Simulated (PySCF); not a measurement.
**C₃H₉Cl₃Si₂: NMR shifts at several levels of theory**

How much do the NMR shifts of C₃H₉Cl₃Si₂ (`C[Si](C)(C)[Si](Cl)(Cl)Cl`) depend on the level of theory, and what does each level cost?

The runs use PySCF 2.14.0, with density-fitted response routines of our own; the level of theory stands in each step. All values are computed, except where a source is named. Atoms are numbered from 0 throughout.

**Measured values to compare with.**

U. Herzog, Habilitationsschrift, TU Bergakademie Freiberg, 2002/2003 reports, for a solution: ²⁹Si shift of Si4 against TMS 17.5 ppm; ²⁹Si shift of Si1 against TMS -7.2 ppm.

How close the calculation comes is told below.

## 1. The molecule as given

17 atoms, charge 0, multiplicity 1; geometry from: GFN2-xTB.

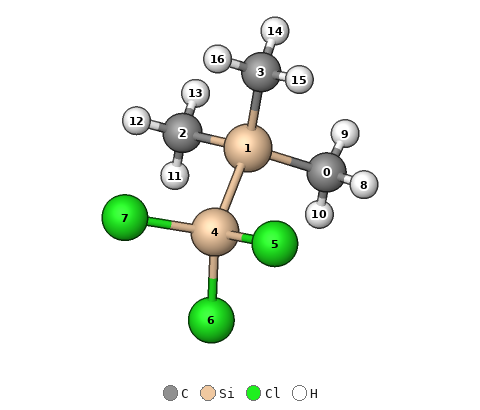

As it starts; carbon grey, silicon light orange, chlorine green, hydrogen white, atoms numbered.

## 2. Relaxing the molecule at PBE0-D3(BJ)/def2-SVP

The job: settings as JSON, then the geometry in Å.

```
{"job": {"xc": "PBE0", "basis": "def2-SVP", "d3": "d3bj", "grid": 1, "kind": "geom"}, "charge": 0, "multiplicity": 1}
C     -0.176362     1.970063    -0.024414
Si    -0.165763     0.064289     0.065594
C     -1.593825    -0.633445    -0.989402
C     -0.337995    -0.512344     1.876275
Si     1.875180    -0.730724    -0.773938
Cl     3.454755    -0.274803     0.432909
Cl     2.347141     0.021073    -2.609022
Cl     1.910102    -2.758874    -0.983250
H      0.667037     2.398796     0.509278
H     -1.082192     2.382775     0.410371
H     -0.120810     2.315284    -1.052933
H     -1.516848    -0.304522    -2.021756
H     -1.593969    -1.719471    -0.991591
H     -2.559443    -0.307491    -0.613931
H     -1.285960    -0.203159     2.307097
H      0.453406    -0.100869     2.496254
H     -0.281453    -1.594547     1.952547
```

What it wrote:

```text
step   0  E = -2077.99920057  max force = 0.016169
step   1  E = -2078.00382362  max force = 0.004283
step   2  E = -2078.00409357  max force = 0.001735
step   3  E = -2078.00414523  max force = 0.000357
step   4  E = -2078.00415667  max force = 0.000285
optimisation converged
```

Wall time 95 s (1 thread, shared host).

Relaxation path:

```tsv
step	energy from step 0 (eV)	largest force component (eV/Å)
0	0.0000	0.8314
1	-0.1258	0.2202
2	-0.1331	0.0892
3	-0.1346	0.0184
4	-0.1349	0.0147
```

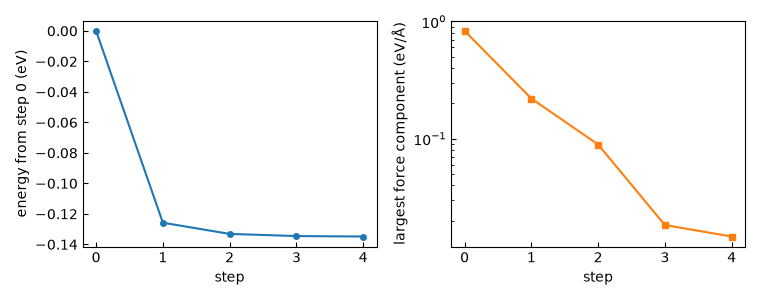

Energy and force, step by step.

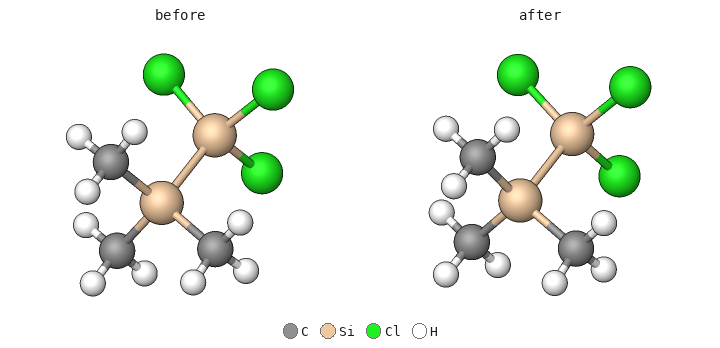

The geometry before (left) and after (right).

Distances of close pairs at the start and the end, largest changes first:

```tsv
bond	before (Å)	after (Å)	change (Å)
Si4–Cl6	2.038	2.069	+0.031
Si4–Cl5	2.039	2.070	+0.030
Si4–Cl7	2.039	2.070	+0.030
C0–Si1	1.908	1.878	-0.030
Si1–C2	1.908	1.878	-0.030
Si1–C3	1.908	1.878	-0.030
C2–H13	1.086	1.102	+0.016
C3–H14	1.086	1.102	+0.016
```

The next job starts from the end point, and lists it.

```tsv
at the end point	value
point group (found at 0.08 Å tolerance)	C3
rotational constants (GHz, main isotopes)	0.912, 0.628, 0.628
dipole moment (D)	3.12
```

## 3. NMR shieldings: OPBE/pcSseg-1

The job: settings as JSON, then the geometry in Å.

```
{"job": {"kind": "nmr", "xc": "OPBE", "basis": "pcSseg-1", "pop": false}, "charge": 0, "multiplicity": 1}
C     -0.065997     1.958791     0.137750
Si    -0.209365     0.086919     0.085301
C     -1.574730    -0.488115    -1.068744
C     -0.377620    -0.655931     1.802381
Si     1.796625    -0.725627    -0.783069
Cl     3.391580    -0.229857     0.439317
Cl     2.192658     0.037059    -2.665270
Cl     1.750957    -2.788411    -0.943502
H      0.807506     2.264977     0.733605
H     -0.965269     2.406663     0.590234
H      0.050192     2.370315    -0.876537
H     -1.416005    -0.099393    -2.086272
H     -1.600001    -1.587357    -1.122802
H     -2.558027    -0.138322    -0.715517
H     -1.335012    -0.363536     2.262736
H      0.438592    -0.312541     2.456262
H     -0.339664    -1.755198     1.756853
```

With the program's defaults for keys left out, this is: GIAO OPBE/pcSseg-1 NMR shielding, non-relativistic, gas phase.

What it wrote:

```text
coarse grid: 16960 points
cycle   1  E = -2079.0611088360  dE =  4.074e-01  |g| = 7.335e-01  |ddm| = 3.846e+00
cycle   2  E = -2078.8496504811  dE =  2.115e-01  |g| = 1.147e+00  |ddm| = 1.933e+00
cycle   3  E = -2079.2026024764  dE = -3.530e-01  |g| = 1.342e-01  |ddm| = 1.333e+00
cycle   4  E = -2079.2077885593  dE = -5.186e-03  |g| = 3.702e-02  |ddm| = 2.166e-01
cycle   5  E = -2079.2080964596  dE = -3.079e-04  |g| = 1.693e-02  |ddm| = 6.358e-02
cycle   6  E = -2079.2081698343  dE = -7.337e-05  |g| = 1.835e-03  |ddm| = 2.541e-02
cycle   7  E = -2079.2081705144  dE = -6.801e-07  |g| = 1.033e-03  |ddm| = 4.725e-03
final grid: 141064 points
cycle   8  E = -2079.2279326319  dE = -3.019e-04  |g| = 2.847e-02  |ddm| = 7.940e-02
cycle   9  E = -2079.2278668445  dE =  6.579e-05  |g| = 2.812e-02  |ddm| = 5.571e-02
cycle  10  E = -2079.2280189899  dE = -1.521e-04  |g| = 8.334e-03  |ddm| = 3.946e-02
cycle  11  E = -2079.2280379432  dE = -1.895e-05  |g| = 1.284e-03  |ddm| = 1.114e-02
cycle  12  E = -2079.2280384027  dE = -4.595e-07  |g| = 2.240e-04  |ddm| = 1.652e-03
cycle  13  E = -2079.2280384150  dE = -1.228e-08  |g| = 6.275e-05  |ddm| = 3.507e-04
cycle  14  E = -2079.2280384159  dE = -9.391e-10  |g| = 1.654e-05  |ddm| = 9.624e-05
converged SCF energy = -2079.2280384159

GIAO shielding tensors (ppm)
atom      isotropic    diamagn.    paramagn.     s11        s22        s33       span
  0 C      188.590     255.202     -66.612    186.101    188.029    191.639      5.539
  1 Si     369.176     883.047    -513.871    345.420    380.560    381.549     36.129
  2 C      188.568     255.209     -66.641    186.381    187.746    191.577      5.196
  3 C      188.477     255.285     -66.808    186.398    187.557    191.477      5.079
  4 Si     314.244     875.965    -561.720    306.363    307.455    328.914     22.551
  5 Cl     799.539    1148.396    -348.857    669.306    793.653    935.659    266.353
  6 Cl     799.718    1148.344    -348.626    669.601    793.210    936.343    266.742
  7 Cl     799.972    1148.406    -348.434    669.734    794.641    935.541    265.807
  8 H       30.919      31.001      -0.082     26.073     29.627     37.058     10.985
  9 H       31.050      30.628       0.423     26.502     28.017     38.632     12.130
 10 H       30.946      30.996      -0.050     26.233     29.380     37.225     10.991
 11 H       30.945      30.994      -0.050     26.184     29.478     37.171     10.987
 12 H       30.914      31.008      -0.095     26.100     29.564     37.076     10.976
 13 H       31.058      30.633       0.425     26.509     28.012     38.654     12.145
 14 H       31.064      30.666       0.398     26.511     28.009     38.672     12.161
 15 H       30.933      31.043      -0.110     26.207     29.451     37.140     10.933
 16 H       30.909      31.030      -0.121     26.048     29.678     37.001     10.954
```

Wall time 51 s (1 thread, shared host).

Shifts follow as δ = σ(reference) − σ, with reference shieldings (ppm) from runs at the same level and on the same kind of geometry: ¹H TMS 31.23, ¹³C TMS 185.1, ²⁹Si TMS 360.3, ³⁵Cl HCl 939. The references are single molecules in the gas phase. Atoms listed in one row are averaged.

```tsv
atoms	environment	σ (ppm)	δ (ppm)	measured
C0, C2, C3	methyl carbon bonded to Si	188.5	-3.4	–
H8, H9, H10, H11, H12 and 4 more	hydrogen on a methyl carbon bonded to Si	30.97	0.26	–
Si4	silicon bonded to 3 Cl, Si	314.2	46.0	17.5
Si1	silicon bonded to 3 C, Si	369.2	-8.9	-7.2
Cl5, Cl6, Cl7	chlorine bonded to Si	800	139	–
```

Sources of the measured values: solution; U. Herzog, Habilitationsschrift, TU Bergakademie Freiberg, 2002/2003, against TMS.

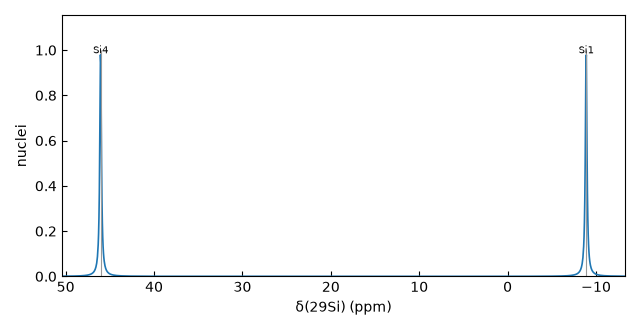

²⁹Si lines at the computed shifts, without couplings. Lines are broadened to a width of 0.22 ppm (Lorentzian).

## 4. Nuclear shieldings: HF/pcSseg-1

Same as in step 3 but for these lines:

```diff
@@ -1,2 +1,2 @@
-{"job": {"kind": "nmr", "xc": "OPBE", "basis": "pcSseg-1", "pop": false}, "charge": 0, "multiplicity": 1}
+{"job": {"kind": "nmr", "xc": "HF", "basis": "pcSseg-1", "pop": false}, "charge": 0, "multiplicity": 1}
 C     -0.065997     1.958791     0.137750
```

Level: GIAO HF/pcSseg-1 NMR shielding, non-relativistic, gas phase.

What it wrote:

```text
final grid: 141064 points
cycle   1  E = -2075.1539848943  dE =  8.962e-01  |g| = 5.562e-01  |ddm| = 3.555e+00
cycle   2  E = -2075.2441249081  dE = -9.014e-02  |g| = 2.816e-01  |ddm| = 1.012e+00
cycle   3  E = -2075.2662736732  dE = -2.215e-02  |g| = 6.173e-02  |ddm| = 3.916e-01
cycle   4  E = -2075.2680483372  dE = -1.775e-03  |g| = 8.907e-03  |ddm| = 1.185e-01
cycle   5  E = -2075.2681036220  dE = -5.528e-05  |g| = 2.831e-03  |ddm| = 2.329e-02
cycle   6  E = -2075.2681097018  dE = -6.080e-06  |g| = 1.011e-03  |ddm| = 8.206e-03
cycle   7  E = -2075.2681104484  dE = -7.466e-07  |g| = 2.811e-04  |ddm| = 3.139e-03
cycle   8  E = -2075.2681105139  dE = -6.551e-08  |g| = 6.073e-05  |ddm| = 1.037e-03
cycle   9  E = -2075.2681105164  dE = -2.525e-09  |g| = 1.707e-05  |ddm| = 1.918e-04
cycle  10  E = -2075.2681105166  dE = -1.951e-10  |g| = 4.324e-06  |ddm| = 6.185e-05
converged SCF energy = -2075.2681105166

GIAO shielding tensors (ppm)
atom      isotropic    diamagn.    paramagn.     s11        s22        s33       span
  0 C      195.664     255.541     -59.878    193.213    196.557    197.221      4.008
  1 Si     401.917     878.314    -476.397    371.643    416.559    417.551     45.908
  2 C      195.663     255.554     -59.891    193.445    196.554    196.990      3.545
  3 C      195.614     255.625     -60.011    193.563    196.403    196.877      3.314
  4 Si     353.036     872.358    -519.322    333.963    335.089    390.055     56.092
  5 Cl     892.579    1147.964    -255.385    773.611    894.204   1009.922    236.310
  6 Cl     892.645    1147.905    -255.260    773.843    893.740   1010.351    236.508
  7 Cl     892.881    1147.974    -255.092    773.886    895.006   1009.752    235.866
  8 H       31.470      31.493      -0.023     26.303     29.992     38.116     11.813
  9 H       31.449      30.948       0.501     26.438     28.173     39.736     13.298
 10 H       31.482      31.463       0.019     26.441     29.735     38.270     11.829
 11 H       31.490      31.474       0.016     26.411     29.834     38.224     11.812
 12 H       31.456      31.492      -0.036     26.311     29.927     38.129     11.818
 13 H       31.456      30.954       0.502     26.444     28.166     39.759     13.315
 14 H       31.464      30.988       0.476     26.449     28.161     39.782     13.332
 15 H       31.469      31.519      -0.050     26.413     29.807     38.187     11.774
 16 H       31.462      31.528      -0.066     26.280     30.040     38.066     11.786
```

It took 26 s on 1 thread, shared host.

Key values: δ C0 -4.8, Si4 40.4, Si1 -8.5, Cl5 63, H8 0.22 ppm (means over like atoms).

## 5. Shielding tensors: PBE0/STO-3G

Same as in step 4 but for these lines:

```diff
@@ -1,2 +1,2 @@
-{"job": {"kind": "nmr", "xc": "HF", "basis": "pcSseg-1", "pop": false}, "charge": 0, "multiplicity": 1}
+{"job": {"kind": "nmr", "xc": "PBE0", "basis": "STO-3G", "pop": true}, "charge": 0, "multiplicity": 1}
 C     -0.065997     1.958791     0.137750
```

With the program's defaults for keys left out, this is: GIAO PBE0/STO-3G NMR shielding, non-relativistic, gas phase.

What it wrote:

```text
coarse grid: 16960 points
cycle   1  E = -2055.6068966587  dE = -6.327e-01  |g| = 5.423e-01  |ddm| = 4.787e+00
cycle   2  E = -2055.6241552021  dE = -1.726e-02  |g| = 5.445e-01  |ddm| = 2.050e+00
cycle   3  E = -2055.7398215584  dE = -1.157e-01  |g| = 1.668e-02  |ddm| = 1.007e+00
cycle   4  E = -2055.7399237372  dE = -1.022e-04  |g| = 8.085e-03  |ddm| = 4.539e-02
cycle   5  E = -2055.7399465852  dE = -2.285e-05  |g| = 1.247e-03  |ddm| = 1.499e-02
cycle   6  E = -2055.7399471907  dE = -6.054e-07  |g| = 1.288e-04  |ddm| = 2.418e-03
final grid: 141064 points
cycle   7  E = -2055.6475527480  dE = -5.446e-06  |g| = 4.423e-03  |ddm| = 1.434e-02
cycle   8  E = -2055.6475540986  dE = -1.351e-06  |g| = 3.946e-03  |ddm| = 1.142e-02
cycle   9  E = -2055.6475589876  dE = -4.889e-06  |g| = 7.048e-05  |ddm| = 5.395e-03
cycle  10  E = -2055.6475589893  dE = -1.710e-09  |g| = 2.821e-05  |ddm| = 1.879e-04
cycle  11  E = -2055.6475589896  dE = -3.320e-10  |g| = 2.928e-06  |ddm| = 6.043e-05
converged SCF energy = -2055.6475589896

GIAO shielding tensors (ppm)
atom      isotropic    diamagn.    paramagn.     s11        s22        s33       span
  0 C      234.591     246.871     -12.280    230.613    234.796    238.364      7.751
  1 Si     523.874     872.003    -348.129    509.835    530.325    531.463     21.628
  2 C      234.610     246.875     -12.265    230.591    234.695    238.545      7.954
  3 C      234.561     246.918     -12.357    230.521    234.580    238.582      8.062
  4 Si     460.763     868.464    -407.701    451.589    464.782    465.918     14.329
  5 Cl    1102.252    1129.807     -27.555   1041.082   1097.345   1168.328    127.246
  6 Cl    1102.366    1129.748     -27.382   1041.240   1097.132   1168.727    127.488
  7 Cl    1102.550    1129.818     -27.269   1041.004   1097.794   1168.850    127.846
  8 H       32.141      30.976       1.165     25.980     30.599     39.845     13.864
  9 H       32.223      30.516       1.707     26.052     28.525     42.093     16.041
 10 H       32.134      30.918       1.216     26.144     30.284     39.974     13.830
 11 H       32.149      30.949       1.200     26.105     30.411     39.930     13.825
 12 H       32.118      30.944       1.174     25.995     30.498     39.860     13.865
 13 H       32.227      30.523       1.705     26.051     28.522     42.110     16.059
 14 H       32.226      30.551       1.675     26.040     28.513     42.126     16.087
 15 H       32.115      30.959       1.156     26.106     30.344     39.896     13.790
 16 H       32.131      31.004       1.127     25.962     30.645     39.786     13.825
```

Wall time 8.3 s (1 thread, shared host).

This run: δ C0 0.1, Si4 56.8, Si1 -6.3, Cl5 -77, H8 0.44 ppm (means over like atoms).

(Part 1 of 2 ends here.)
